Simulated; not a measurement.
# The cluster SnBr2+ (doublet): a spread of methods and bases

How do the results and run time of the cluster SnBr2+ (doublet) respond when the settings are drawn wide?

The runs use an electronic-structure code, Gaussian basis; the settings change from run to run.

4 further runs of the same task are left out: 1 that didn't finish, 3 set aside as unsound or not needed.

## 1. The molecule

The geometry comes from an earlier relaxation with B3LYP-D4 in a triple-zeta def2 set; it is a stationary point. Sn takes a core potential in def2 sets; no spin-orbit term is included.

3 atoms, charge 1, spin multiplicity 2.

Atoms are counted from 1 here; the program's logs count them from 0.

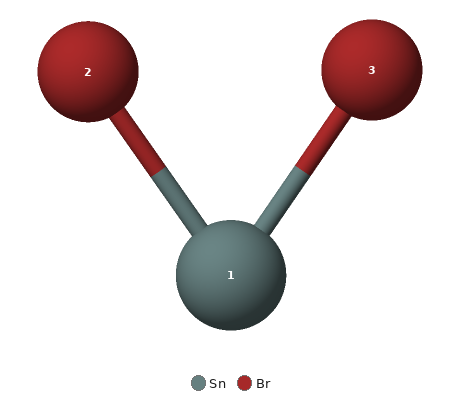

The geometry (tin teal, bromine red); atoms are numbered from 1 in the order of the file.

## 2. PBEsol/def2-mTZVPP

Input file in.yaml:

```yaml
crystal:
  periodic: [false, false, false]
  atoms:
    - {symbol: Sn, position_ang: [-0.226250, -0.001765, 1.417758]}
    - {symbol: Br, position_ang: [0.896124, 1.267625, -0.582402]}
    - {symbol: Br, position_ang: [-0.669864, -1.265860, -0.835356]}
basis:
  gaussian: {orbitals: def2-mTZVPP}
total_charge: 1
magnetization: {spin_polarized: true, initial_magnetization: 1}
hamiltonian: {xc: {name: PBEsol}}
output: {forces: true}
```

Run with:

```sh
dft run in.yaml --threads 4 --pin off --events-out ev --progress --plain --max-ram 3916MiB
```

The log of the run:

```text
Functional definition: PBEsol
  name "PBEsol"
  cite "Perdew et al., Phys. Rev. Lett. 100, 136406 (2008) doi:10.1103/PhysRevLett.100.136406"
  cite "Perdew, Burke & Ernzerhof, Phys. Rev. Lett. 77, 3865 (1996) doi:10.1103/PhysRevLett.77.3865"
  parent pbesol
  exchange = pbesol_x
  correlation = pbesol_c
1109 factors; their error is unknown
mean field evaluation 1: about -145790.7196 eV, gradient 3.0e1 eV
mean field evaluation 2: about -145688.2717 eV, gradient 1.1e2 eV
mean field evaluation 4: about -145799.5740 eV, gradient 7.9e0 eV
mean field evaluation 8: about -145800.0747 eV, gradient 8.6e-2 eV
mean field evaluation 16: about -145800.0253 eV, gradient 1.8e-5 eV
mean field evaluation 32: about -145800.0253 eV, gradient 2.5e-5 eV
mean field -145800.02529846 eV, -5358.0521029117 hartree, gradient 1.8e-5 eV, S^2 0.752076; 1 other end points of the search recorded, 0 dependent functions left out
the calculation of the forces begins
reference -145800.02533174 eV, -5358.0521041349 hartree; 46, 45 occupied and 62, 63 virtual orbitals, 1109 factors
Total energy: -145800.02533174 eV, -5358.0521041349 hartree
Atom 0 at    -0.226250    -0.001765     1.417758 Å, force     0.030028     0.000471    -0.187216 eV/Å
Atom 1 at     0.896124     1.267625    -0.582402 Å, force    -0.104368    -0.144743     0.079379 eV/Å
Atom 2 at    -0.669864    -1.265860    -0.835356 Å, force     0.074340     0.144272     0.107837 eV/Å
Dipole moment:    -0.117726    -0.000931     0.737649 e Å
```

Wall time 3 s (4 threads of Arm Neoverse V2, shared host).

Largest force 0.195 eV/Å, ⟨S²⟩ 0.752.

## 3. LC-wPBE/ANO-RCC-VTZP

Set apart from the defaults: a grid of angular degree 47, a point charge of -1.00 e beside it.

Changes to in.yaml since step 2:

```diff
@@ -7,6 +7,5 @@
 basis:
-  gaussian: {orbitals: def2-mTZVPP}
+  gaussian: {orbitals: ANO-RCC-VTZP, final_grid: {core_spheres: 20, valence_spheres: 16, degree: 47}, point_charges: [{charge: -1.00, position_ang: [4.254, -0.326, -0.328]}]}
 total_charge: 1
 magnetization: {spin_polarized: true, initial_magnetization: 1}
-hamiltonian: {xc: {name: PBEsol}}
-output: {forces: true}
+hamiltonian: {xc: {name: LC-wPBE}}
```

Same command.

The log of the run, cut to the lines that bear on the results:

```text
Functional definition: LC-wPBE
  name "LC-wPBE"
  cite "Vydrov & Scuseria, J. Chem. Phys. 125, 234109 (2006) doi:10.1063/1.2409292"
  cite "Heyd & Scuseria, J. Chem. Phys. 120, 7274 (2004) doi:10.1063/1.1668634"
  cite "Ernzerhof & Perdew, J. Chem. Phys. 109, 3313 (1998) doi:10.1063/1.476928"
  cite "Perdew, Burke & Ernzerhof, Phys. Rev. Lett. 77, 3865 (1996) doi:10.1103/PhysRevLett.77.3865"
  parent pbe
[...]
1466 factors; their error is unknown
303 factors; integrals over basis functions are off by at most 9.0e-5 eV
[...]
mean field -309880.27362228 eV, -11387.8900112253 hartree, gradient 3.2e-5 eV, S^2 0.761668; 4 other end points of the search recorded, 0 dependent functions left out
reference -309880.27362251 eV, -11387.8900112338 hartree; 60, 59 occupied and 94, 95 virtual orbitals, 1466 factors
Total energy: -309880.27362251 eV, -11387.8900112338 hartree
Relativity: scalar
```

It took 21 s on 4 threads of Arm Neoverse V2, shared host; peak memory 0.75 GiB.

⟨S²⟩ 0.762.

## 4. revPBE/def2-TZVP

Set apart from the defaults: multiplicity 4.

Input file in.yaml:

```yaml
crystal:
  periodic: [false, false, false]
  atoms:
    - {symbol: Sn, position_ang: [-0.226250, -0.001765, 1.417758]}
    - {symbol: Br, position_ang: [0.896124, 1.267625, -0.582402]}
    - {symbol: Br, position_ang: [-0.669864, -1.265860, -0.835356]}
basis:
  gaussian: {orbitals: def2-TZVP}
total_charge: 1
magnetization: {spin_polarized: true, initial_magnetization: 3}
hamiltonian: {xc: {name: revPBE}}
scf: {omitted_lower_state_checks: [starts]}
output: {forces: true}
```

The command is unchanged.

The log of the run, cut to the lines that bear on the results:

```text
Functional definition: revPBE
  name "revPBE"
  cite "Zhang & Yang, Phys. Rev. Lett. 80, 890 (1998) doi:10.1103/PhysRevLett.80.890"
  cite "Perdew, Burke & Ernzerhof, Phys. Rev. Lett. 77, 3865 (1996) doi:10.1103/PhysRevLett.77.3865"
[...]
1140 factors; their error is unknown
[...]
mean field -145904.23899412 eV, -5361.8818855888 hartree, gradient 1.9e-6 eV, S^2 3.754136; 0 other end points of the search recorded, 0 dependent functions left out
[...]
reference -145904.23904260 eV, -5361.8818873704 hartree; 47, 44 occupied and 99, 102 virtual orbitals, 1140 factors
Total energy: -145904.23904260 eV, -5361.8818873704 hartree
Atom 0 at    -0.226250    -0.001765     1.417758 Å, force    -0.015576     0.000141     0.098654 eV/Å
Atom 1 at     0.896124     1.267625    -0.582402 Å, force     0.255460     0.400675    -0.009093 eV/Å
Atom 2 at    -0.669864    -1.265860    -0.835356 Å, force    -0.239884    -0.400816    -0.089561 eV/Å
Dipole moment:    -0.060055    -0.000470     0.376315 e Å
Checks for a lower state left out: starts
```

It took 4.5 s on 4 threads of Arm Neoverse V2, shared host.

Largest force 0.476 eV/Å, ⟨S²⟩ 3.754.

## 5. All runs side by side

| level | charge | multiplicity | geometry | functions | energy (eV) | time |
| --- | --- | --- | --- | --- | --- | --- |
| PBEsol/def2-mTZVPP | 1 | 2 | relaxed | 108 | -145800.025 | 3 s |
| LC-wPBE/ANO-RCC-VTZP | 1 | 2 | relaxed, point charge | 154 | -309880.274 | 21 s |
| revPBE/def2-TZVP | 1 | 4 | relaxed | 146 | -145904.239 | 4.5 s |

## 6. Outcome

| quantity | value |
| --- | --- |
| runs | 3 |
| quickest | PBEsol/def2-mTZVPP, 3 s |
| slowest | LC-wPBE/ANO-RCC-VTZP, 21 s |

In words: The runs differ in state or geometry as well as level, so their energies can't be set against each other. Run time spans a factor of 7, from PBEsol/def2-mTZVPP to LC-wPBE/ANO-RCC-VTZP. The jobs differ in tasks and options as well as level. At the B3LYP-D4/def2-TZVP geometry and in the same state, runs without warnings or point charges leave forces up to 0.20 eV/Å (PBEsol/def2-mTZVPP).
